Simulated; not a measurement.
# Zr_Be (0) in a 72-atom cell of BeH2 (Ibam), part 2 of 2

Wanted: the geometry of Zr_Be at charge 0 in BeH2 (Ibam), and the states that it brings. We take a cell of 72 host atoms with 1 Be taken out and 1 Zr put in.

Plane-wave PAW DFT, PBEsol; relaxation and single points of a defect supercell.

So far: Set-up; Relaxation, PBEsol.

### Step 3. Levels and charges at this geometry

Level of this step: plane-wave PAW DFT, PBEsol; single point of a neutral defect supercell on the structure relaxed with PBEsol.

This run also reports how far each state near the gap is spread.

Contents of q0.point/input.yaml:

```yaml
crystal:
  checkpoint: "../q0.relax.run"
  host: checkpoint
basis:
  ecutwfc: 420
  xc_grid: 2
hamiltonian:
  xc: pbesol
kpoints:
  mp_grid: { grid: [1, 1, 1] }
scf:
  occupations: { method: fixed }
  max_iter: 80
output:
  forces: true
  eigenvalues: true
  charged_corrections:
    epsilon: [3.63, 3.74, 3.59]
    static_epsilon: [4.37, 5.16, 5.26]
    defect_position: [0.125, 0.625, 0.875]
  eigenstates: { localisation: true }
  populations: true
  band_densities: [{ bands: [v1, v1] }, { bands: [c1, c1] }]
  write_density: true
  write_potential: true
  volumetric_format: npy
checkpoint:
  read: "../q0.relax.run"
  write: "../q0.point.run"
  compress: false
  write_wavefunctions: false
  write_every: 100000
```

The run is started by

```
> dft run input.yaml --threads 2 --pin off --max-ram 3768MiB --backend cpu --events-out ev --progress --plain --runs-dir out
```

Numbers of over 12 decimals in the logs are rounded to 6 here.

The log of the run:

```text
[...]
crystal.checkpoint: the structure is that of <dir>, a `relax` run, at its step 14: its result, under pbesol at a charge of 0 e; 72 atoms read, 0 with a starting moment; crystal.structure_sha256 for this input is
[...]
Crystal: 72 atoms, lattice volume = 527.207 Å³
Basis set: ecut = 420 eV, 10305 PW (Γ), exchange–correlation on 160×120×144 points (8 copies of the dense FFT grid, shifted against one another)
Bands: 125, of which v1, the nominal top of the filled ones, is band 53 counted from 1 (52 counted from 0)
Symmetry: 1 space group operations
[...]
k-points: 1
[...]
SCF iter   1: F=—  HF=-6957.839868 eV  |F-HF|=—  |Δ(HF+E_count)|=         —  Δρ=4.41e-6  dr2=7.31e-8  ethr=2.18e-10  ⟨swp⟩=3.0  Hψ=262  notcnv=0
[...]
SCF iter   2: F=-6957.839868 eV  HF=-6957.839868 eV  |F-HF|=1.74e-8  |Δ(HF+E_count)|=   2.94e-8  Δρ=2.56e-6  dr2=2.62e-8  ethr=6.89e-11  ⟨swp⟩=7.0  Hψ=390  notcnv=0
SCF 1 converged in 2 iterations: F = -6957.839868 eV  dr2 = 2.62e-8
[...]
SCF converged after 2 iterations
Free energy (F): -6957.839868 eV
[...]
Internal energy: -6957.839868 eV  (E = F + TS)
E sigma→0 (E₀):  -6957.839868 eV
Fermi energy:    2.718266 eV
[...]
--- Forces (eV/Å), atoms counted from 1 ---
  atom   1  Be    -0.00031946     0.00169484    -0.00114970
  atom   2  Be     0.00179045     0.00091886     0.00050371
  [... 2 atoms left out ...]
  atom   5  Zr     0.01433428     0.00070491     0.00437361
  [... 14 atoms left out ...]
  atom  20  Be    -0.00260240    -0.00398898     0.00159894
  [... 7 atoms left out ...]
  atom  28  H     -0.00687705     0.00544494     0.00282176
  [... 4 atoms left out ...]
  atom  33  H     -0.00070774    -0.00212112    -0.00537896
  [... 3 atoms left out ...]
  atom  37  H     -0.00662980    -0.00686316    -0.00169733
  [... 6 atoms left out ...]
  atom  44  H      0.00243867    -0.00072924    -0.00106293
  [... 1 atom left out ...]
  atom  46  H      0.00154104    -0.00457031    -0.00125247
  [... 2 atoms left out ...]
  atom  49  H      0.00154387     0.00587372     0.00284327
  [... 3 atoms left out ...]
  atom  53  H      0.00191069     0.00195657    -0.00126296
  [... 11 atoms left out ...]
  atom  65  H     -0.00231623     0.00109459     0.00032520
  [... 7 atoms left out ...]
  max |Σ_I F_I| component: 9.78e-6 eV/Å
--- Band table (eV) ---
[...]
--- Löwdin populations: 72 sites ---
  site symbol       q [e]
     0     Be      0.5812
     1     Be      0.5837
  [... 2 atoms left out ...]
     4     Zr     11.9835
  [... 14 atoms left out ...]
    19     Be      0.5688
  [... 7 atoms left out ...]
    27      H      1.3615
  [... 4 atoms left out ...]
    32      H      1.3680
  [... 3 atoms left out ...]
    36      H      1.3614
  [... 6 atoms left out ...]
    43      H      1.5246
  [... 1 atom left out ...]
    45      H      1.4987
  [... 2 atoms left out ...]
    48      H      1.4990
  [... 3 atoms left out ...]
    52      H      1.5253
  [... 11 atoms left out ...]
    64      H      1.3676
  [... 7 atoms left out ...]
  spilling = 0.056970 (of n_electrons = 106.000000)
--- Band densities, each state counted as filled ---
  window                                       electrons  max residual (eV)  cut levels
  bands: [v1, v1]                               2.000000            5.1e-10           0
  bands: [c1, c1]                               2.000000             3.7e-5           0
```

Elapsed: 2.8 s, on 2 threads of Arm Neoverse V2, shared host; peak memory 0.61 GiB.

States next to the filling edge at the first k-point, on the run's own zero (eigenstates.tsv). The participation number counts the atoms that a state is spread over, of 72; bands count from 0.

```csv
spin,band,energy (eV),occupation,participation,largest share on,share
both,47,-0.857,2.00,40.0,H72,0.05
both,48,-0.778,2.00,45.5,H60,0.04
both,49,-0.570,2.00,34.0,H28,0.07
both,50,-0.516,2.00,17.1,H65,0.13
both,51,0.142,2.00,17.4,H34,0.11
both,52,2.718,2.00,8.1,Zr5,0.32
both,53,3.958,0.00,9.0,Zr5,0.30
both,54,4.076,0.00,13.0,Zr5,0.24
both,55,4.370,0.00,15.3,Zr5,0.22
both,56,4.722,0.00,53.9,Zr5,0.06
both,57,4.946,0.00,32.8,Zr5,0.12
```

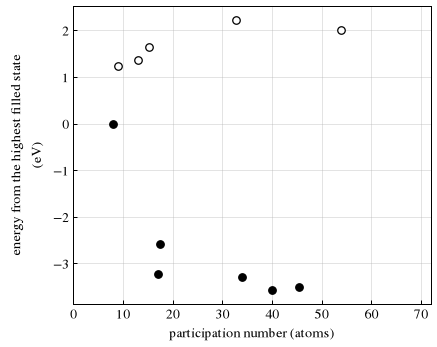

States next to the filling edge at the first k-point: energy against spread. Filled marks are occupied, open marks empty.

Under PBEsol at the zone centre alone, the highest filled state is spread over 8 of 72 atoms, and the lowest empty one, 1.24 eV above it, is spread over 9 of 72 atoms.

Löwdin populations of the atoms near the centre, and their excess over far atoms of the same element, which can also hold differences between inequivalent host sites (the log counts sites from 0):

```csv
atom,distance from the centre (Å),electrons,excess
Zr5,0.52,11.984,-
H28,1.54,1.361,-0.228
H37,1.54,1.361,-0.228
H33,2.19,1.368,-0.221
H65,2.19,1.368,-0.222
H49,2.29,1.499,-0.090
H46,2.29,1.499,-0.090
H44,2.34,1.525,-0.065
```

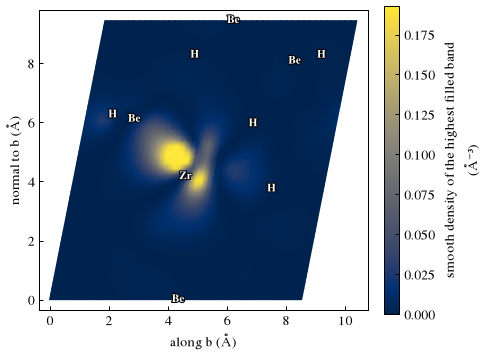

Smooth density of the highest filled band in the bc plane at fractional x = 0.125, through the centre, with atoms of Be and Zr and H within 0.45 Å of it.

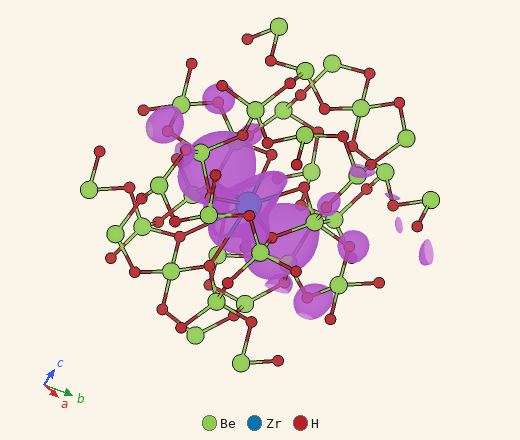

Surface of smooth density of the highest filled band = 0.011 Å⁻³, which holds about 70 % of the integral of its size. Atoms within 5.5 Å of the centre are drawn.

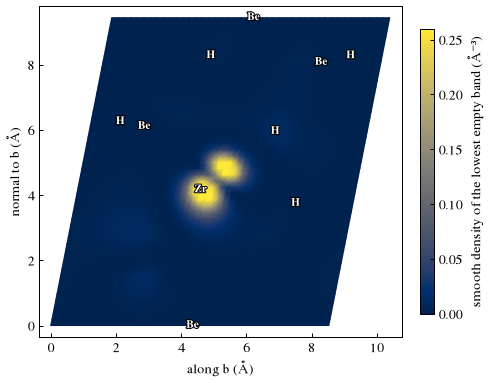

Smooth density of the lowest empty band in the bc plane at fractional x = 0.125, through the centre, with atoms of Be and Zr and H within 0.45 Å of it.

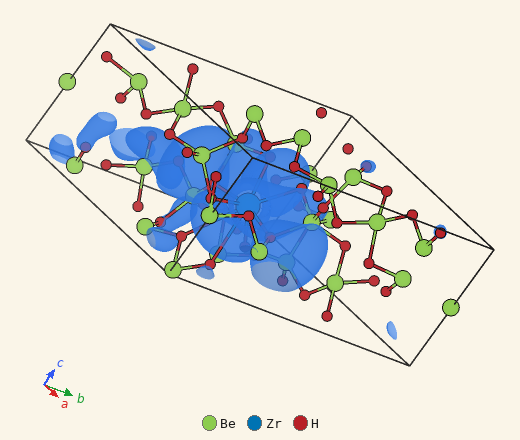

Surface of smooth density of the lowest empty band = 0.009 Å⁻³, which holds about 70 % of the integral of its size. Bonds to atoms that aren't drawn are left out.

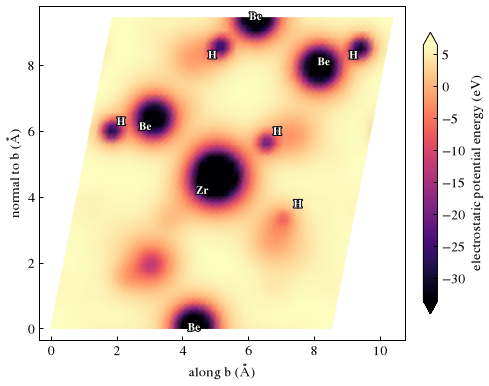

Electrostatic potential energy in the bc plane at fractional x = 0.125, through the centre, with atoms of Be and Zr and H within 0.45 Å of it. With pseudopotentials it is smooth inside the atoms' cores, unlike the true potential.

From the caveats of place-levels on the PBEsol run of this state at the zone centre alone, each cut to its opening words:

- charge 0: its only k-point is the zone centre, where a defect's energies can be off by tenths of an eV or more
- charge 0: its alignment with the host at atomic sites is doubtful: the mean over the far sites moves by +0.1656 eV from their farther parts to their nearer, more than [...]

### Step 4. What came out

```json
{
 "charge": "0",
 "total moment": "none, the run has no spin polarisation",
 "energy gained in the first finished relaxation of this state as set up": "9.83 eV, from the randomly displaced start",
 "largest displacement from the ideal sites": "0.83 Å",
 "neighbours of Zr5": "H 1.90, H 1.90, H 1.95, H 1.96, H 2.17, H 2.17 Å",
 "move of Zr5 off its site": "0.52 Å",
 "highest filled state at the first k-point": "spread over 8 of 72 atoms",
 "lowest empty state at the first k-point": "1.24 eV above it, spread over 9 of 72 atoms"
}
```

In words: At charge 0 the cell relaxes by 9.83 eV from its start (a figure that depends in part on that start) in its first finished relaxation; after the last one (PBEsol) atoms stand up to 0.83 Å from the ideal sites; at the first k-point the highest filled state is spread over 8 of 72 atoms and the lowest empty one lies 1.24 eV above it. place-levels (PBEsol) holds charge 0 at 0 μB, and puts (+1/0) at 2.81 eV and (0/−1) at 4.39 eV above the valence top, with a gap of 5.00 eV. The energy fell by 9.826 eV from the randomly displaced start; against the sites as typed, H65 ends farthest off, by 0.83 Å, once the mean shift is taken out. Limits: sampling at the zone centre alone can move energies of charged and open-shell states by tenths of an eV or more in cells of this size; the images are only 8.0 Å apart; PBEsol makes the gap too small and tends to spread out bound carriers.

[Logs are printed without paths, hosts, clocks, repeated set-up lines and the standing remarks that a program may print on its own settings, such as how far it seeks lower states.]

[Hosts, paths, dates, database ids (printed as entryN), source tags and the programs' standing remarks are cut or masked in the printed files.]

[A defect's name tells the site on which it was built; relaxed atoms can leave that site.]

[For some hosts the program warned that the k-mesh of the response run may be too coarse for force constants and the static dielectric constant; such warnings are not shown here.]
